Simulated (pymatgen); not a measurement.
# Simulated X-ray powder pattern of TiZn₂O₄

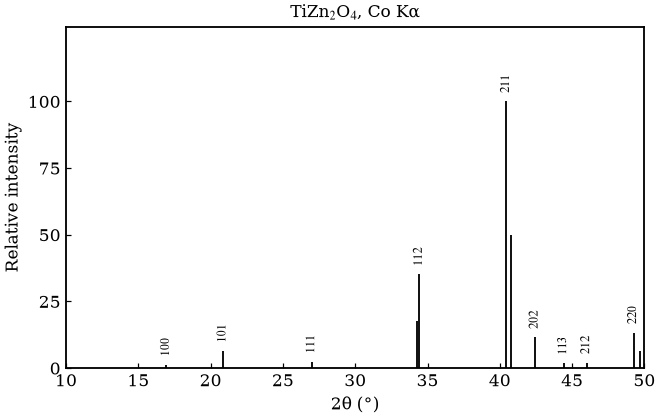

TiZn₂O₄ in the tetragonal space group P4₁22; a = 6.076 Å and c = 8.516 Å (computed by DFT). The X-ray powder pattern was calculated from the crystal structure from 10° to 50° for Co Kα radiation (1.7903 Å) (kinematic theory, neutral, spherical atoms, B factors of 0.4 to 0.6 Å²). Lines under 1 % of the strongest are left out.

The strongest line is (211) at 2θ = 40.46°, which by Bragg's law belongs to a spacing of 2.589 Å. The next strongest, (103) at 40.74°, reaches 50 % of it. Towards low angles the pattern ends with (100) at 16.94°, from planes 6.076 Å apart. (211) gathers 16 equivalent planes, which helps it to its height in a powder.

Measured cost: 1.4 s on 1 thread of Arm Neoverse V1, shared host (pymatgen, X-ray powder pattern, TiZn2O4).
